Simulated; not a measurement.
# Preparing BaTiO3 (R3m) as a host crystal, part 3 of 3

Aim: the runs on the perfect crystal BaTiO3 (R3m) that a defect calculation needs first.

Plane-wave PAW DFT, PBEsol; relaxation of the defect-free supercell in its symmetry (the session's first sound run).

So far: Starting point; Defect free supercell relaxed in its symmetry; Defect free supercell relaxed from displaced atoms; Host on a dense mesh.

### Step 5. Defect free supercell at the zone centre

Level of this step: plane-wave PAW DFT, PBEsol; single point of the defect-free host, a test of the k-point sampling.

System of this step: BaTiO3 (R3m). The structure is trigonal, space group R3m (No. 160). The conventional cell has a = 5.635 Å, b = 5.635 Å, c = 6.925 Å, α = 90.00°, β = 90.00°, γ = 120.00°. Nearest to Ba lie 12 O at 2.76 to 2.89 Å. Ti has 6 O at 1.88 to 2.12 Å nearest. Nearest to O lie 2 Ti at 1.88 to 2.12 Å and 4 Ba at 2.76 to 2.89 Å. Farther neighbours and most contacts between anions are not listed.

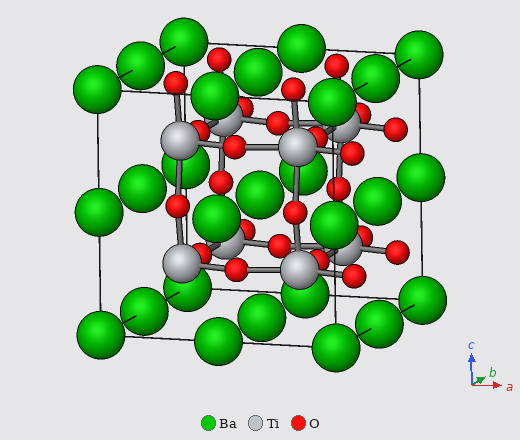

The cell of this step (barium green, titanium light grey, oxygen red). Some periodic images of atoms are drawn too.

Input file pristine.sampling_gamma/input.yaml:

```yaml
crystal:
  lattice:
    - [5.6345952377, 3.2531350443, 4.6165931971]
    - [-5.6345952377, 3.2531350443, 4.6165931971]
    - [0.0, -6.5062701875, 4.6165931275]
  atoms:
    - { symbol: Ba, position: [0.000192783, 0.000192783, 0.000192783] }
    - { symbol: Ti, position: [0.2557185588, 0.2557185588, 0.2557185588] }
    - { symbol: O, position: [0.2442632416, 0.491112675, 0.2442632416] }
    - { symbol: O, position: [0.2442632416, 0.2442632416, 0.491112675] }
    - { symbol: O, position: [0.491112675, 0.2442632416, 0.2442632416] }
    - { symbol: Ba, position: [0.000192783, 0.000192783, 0.500192783] }
    - { symbol: Ti, position: [0.2557185588, 0.2557185588, 0.7557185588] }
    - { symbol: O, position: [0.2442632416, 0.491112675, 0.7442632416] }
    - { symbol: O, position: [0.2442632416, 0.2442632416, 0.991112675] }
    - { symbol: O, position: [0.491112675, 0.2442632416, 0.7442632416] }
    - { symbol: Ba, position: [0.000192783, 0.500192783, 0.000192783] }
    - { symbol: Ti, position: [0.2557185588, 0.7557185588, 0.2557185588] }
    - { symbol: O, position: [0.2442632416, 0.991112675, 0.2442632416] }
    - { symbol: O, position: [0.2442632416, 0.7442632416, 0.491112675] }
    - { symbol: O, position: [0.491112675, 0.7442632416, 0.2442632416] }
    - { symbol: Ba, position: [0.000192783, 0.500192783, 0.500192783] }
    - { symbol: Ti, position: [0.2557185588, 0.7557185588, 0.7557185588] }
    - { symbol: O, position: [0.2442632416, 0.991112675, 0.7442632416] }
    - { symbol: O, position: [0.2442632416, 0.7442632416, 0.991112675] }
    - { symbol: O, position: [0.491112675, 0.7442632416, 0.7442632416] }
    - { symbol: Ba, position: [0.500192783, 0.000192783, 0.000192783] }
    - { symbol: Ti, position: [0.7557185588, 0.2557185588, 0.2557185588] }
    - { symbol: O, position: [0.7442632416, 0.491112675, 0.2442632416] }
    - { symbol: O, position: [0.7442632416, 0.2442632416, 0.491112675] }
    - { symbol: O, position: [0.991112675, 0.2442632416, 0.2442632416] }
    - { symbol: Ba, position: [0.500192783, 0.000192783, 0.500192783] }
    - { symbol: Ti, position: [0.7557185588, 0.2557185588, 0.7557185588] }
    - { symbol: O, position: [0.7442632416, 0.491112675, 0.7442632416] }
    - { symbol: O, position: [0.7442632416, 0.2442632416, 0.991112675] }
    - { symbol: O, position: [0.991112675, 0.2442632416, 0.7442632416] }
    - { symbol: Ba, position: [0.500192783, 0.500192783, 0.000192783] }
    - { symbol: Ti, position: [0.7557185588, 0.7557185588, 0.2557185588] }
    - { symbol: O, position: [0.7442632416, 0.991112675, 0.2442632416] }
    - { symbol: O, position: [0.7442632416, 0.7442632416, 0.491112675] }
    - { symbol: O, position: [0.991112675, 0.7442632416, 0.2442632416] }
    - { symbol: Ba, position: [0.500192783, 0.500192783, 0.500192783] }
    - { symbol: Ti, position: [0.7557185588, 0.7557185588, 0.7557185588] }
    - { symbol: O, position: [0.7442632416, 0.991112675, 0.7442632416] }
    - { symbol: O, position: [0.7442632416, 0.7442632416, 0.991112675] }
    - { symbol: O, position: [0.991112675, 0.7442632416, 0.7442632416] }
basis:
  ecutwfc: 420
  xc_grid: 2
hamiltonian:
  xc: pbesol
kpoints:
  mp_grid: { grid: [1, 1, 1] }
scf:
  occupations: { method: fermi_dirac, width: 0.01 }
  max_iter: 100
  lower_state_search: "off"
checkpoint:
  write: "../pristine.sampling_gamma.run"
  compress: false
  write_wavefunctions: false
  write_every: 100000
```

Started as:

```sh
$ dft run input.yaml --threads 4 --pin off --max-ram 9420MiB --backend cpu --events-out ev --progress --plain --runs-dir out
```

Numbers of over 12 decimals in the logs are rounded to 6 here.

The log of the run:

```text
[...]
Crystal: 40 atoms, lattice volume = 507.736 Å³
Basis set: ecut = 420 eV, 9861 PW (Γ), exchange–correlation on 108×108×108 points (8 copies of the dense FFT grid, shifted against one another)
Bands: 200, of which v1, the nominal top of the filled ones, is band 160 counted from 1 (159 counted from 0)
Symmetry: 48 space group operations
[...]
k-points: 1
[...]
SCF iter   1: F=—  HF=-80216.052265 eV  |F-HF|=—  |Δ(HF+E_count)|=         —  Δρ=1.25e-2  dr2=5.38e-1  ethr=1.77e-3  ⟨swp⟩=6.0  Hψ=839  notcnv=0
[...]
SCF iter   3: F=—  HF=-80215.897290 eV  |F-HF|=—  |Δ(HF+E_count)|=   6.21e-3  Δρ=1.12e-3  dr2=4.09e-3  ethr=1.14e-5  ⟨swp⟩=3.0  Hψ=333  notcnv=0  defer=20
automatic band count: iteration 3 solves 186 bands in place of 200: the levels show a gap, and the empty bands left out lie too high to hold charge; the band table lists the bands solved (type scf.n_extra_bands for more)
SCF iter   4: F=—  HF=-80215.897560 eV  |F-HF|=—  |Δ(HF+E_count)|=   2.71e-4  Δρ=1.52e-4  dr2=1.12e-4  ethr=1.28e-6  ⟨swp⟩=2.0  Hψ=240  notcnv=0  defer=20
[...]
SCF iter   7: F=-80215.895306 eV  HF=-80215.895306 eV  |F-HF|=3.45e-8  |Δ(HF+E_count)|=   4.42e-7  Δρ=4.19e-6  dr2=6.47e-8  ethr=3.13e-11  ⟨swp⟩=3.0  Hψ=580  notcnv=0
SCF 1 converged in 7 iterations: F = -80215.895306 eV  dr2 = 6.47e-8
[...]
SCF converged after 7 iterations
Free energy (F): -80215.895306 eV
[...]
Internal energy: -80215.895306 eV  (E = F + TS)
E sigma→0 (E₀):  -80215.895306 eV
Fermi energy:    11.407071 eV
[...]
```

Wall time 2.3 s (4 threads of Arm Neoverse V1, shared host); peak memory 0.63 GiB.

### Step 6. Defect free supercell at the quarter point

The supercell is run at one point off the zone centre, to see how far that sampling misses the dense mesh.

pristine.sampling_quarter/input.yaml, as its differences from pristine.sampling_gamma/input.yaml of step 5:

```diff
@@ -52,3 +52,3 @@
 kpoints:
-  mp_grid: { grid: [1, 1, 1] }
+  mp_grid: { grid: [1, 1, 1], shift: [0.25, 0.25, 0.25] }
 scf:
@@ -58,3 +58,3 @@
 checkpoint:
-  write: "../pristine.sampling_gamma.run"
+  write: "../pristine.sampling_quarter.run"
   compress: false
```

The log of the run:

```text
[...]
Crystal: 40 atoms, lattice volume = 507.736 Å³
Basis set: ecut = 420 eV, 9861 PW (Γ), exchange–correlation on 108×108×108 points (8 copies of the dense FFT grid, shifted against one another)
Bands: 200, of which v1, the nominal top of the filled ones, is band 160 counted from 1 (159 counted from 0)
Symmetry: 48 space group operations
[...]
k-points: 1
[...]
SCF iter   1: F=—  HF=-80220.312528 eV  |F-HF|=—  |Δ(HF+E_count)|=         —  Δρ=1.77e-2  dr2=1.39e0  ethr=1.77e-3  ⟨swp⟩=6.0  Hψ=838  notcnv=0
[...]
SCF iter   7: F=-80220.013709 eV  HF=-80220.013709 eV  |F-HF|=9.17e-10  |Δ(HF+E_count)|=   3.85e-8  Δρ=1.50e-6  dr2=8.71e-9  ethr=3.13e-11  ⟨swp⟩=4.0  Hψ=386  notcnv=0
SCF 1 converged in 7 iterations: F = -80220.013709 eV  dr2 = 8.71e-9
[...]
SCF converged after 7 iterations
Free energy (F): -80220.013709 eV
[...]
Internal energy: -80220.013709 eV  (E = F + TS)
E sigma→0 (E₀):  -80220.013709 eV
Fermi energy:    11.545265 eV
[...]
```

Run time: 3.9 s. Hardware: 4 threads; peak memory 0.82 GiB; 14 s of CPU time.

### Step 7. What came out

```yaml
supercell_relaxed_in_its_symmetry_less_the_displaced_and_relaxed_one: 0.000 eV
energy_an_atom_at_the_zone_centre_alone_less_that_on_the_dense_mesh: 0.099 eV
energy_an_atom_at_one_point_at_less_that_on_the_dense_mesh: -0.004 eV
```

What this shows: Step 2: First to last step the energy falls by 1.758 eV; the largest move, 0.11 Å, is that of Ti2 and 7 other atoms alike. Step 3: The energy fell by 2.450 eV from the randomly displaced start; against the sites as typed, Ti22 ends farthest off, by 0.11 Å, once the mean shift is taken out. The displaced cell ends within 0.01 eV of the symmetric one relaxed in its symmetry, so no lower structure shows in this supercell. All at zero temperature.

[Logs are printed without paths, hosts, clocks, repeated set-up lines and the standing remarks that a program may print on its own settings, such as how far it seeks lower states.]

[Hosts, paths, dates, database ids (printed as entryN), source tags and the programs' standing remarks are cut or masked in the printed files.]

[Runs of the host that timed out are not shown.]

[For some hosts the program warned that the k-mesh of the response run may be too coarse for force constants and the static dielectric constant; such warnings are not always shown.]
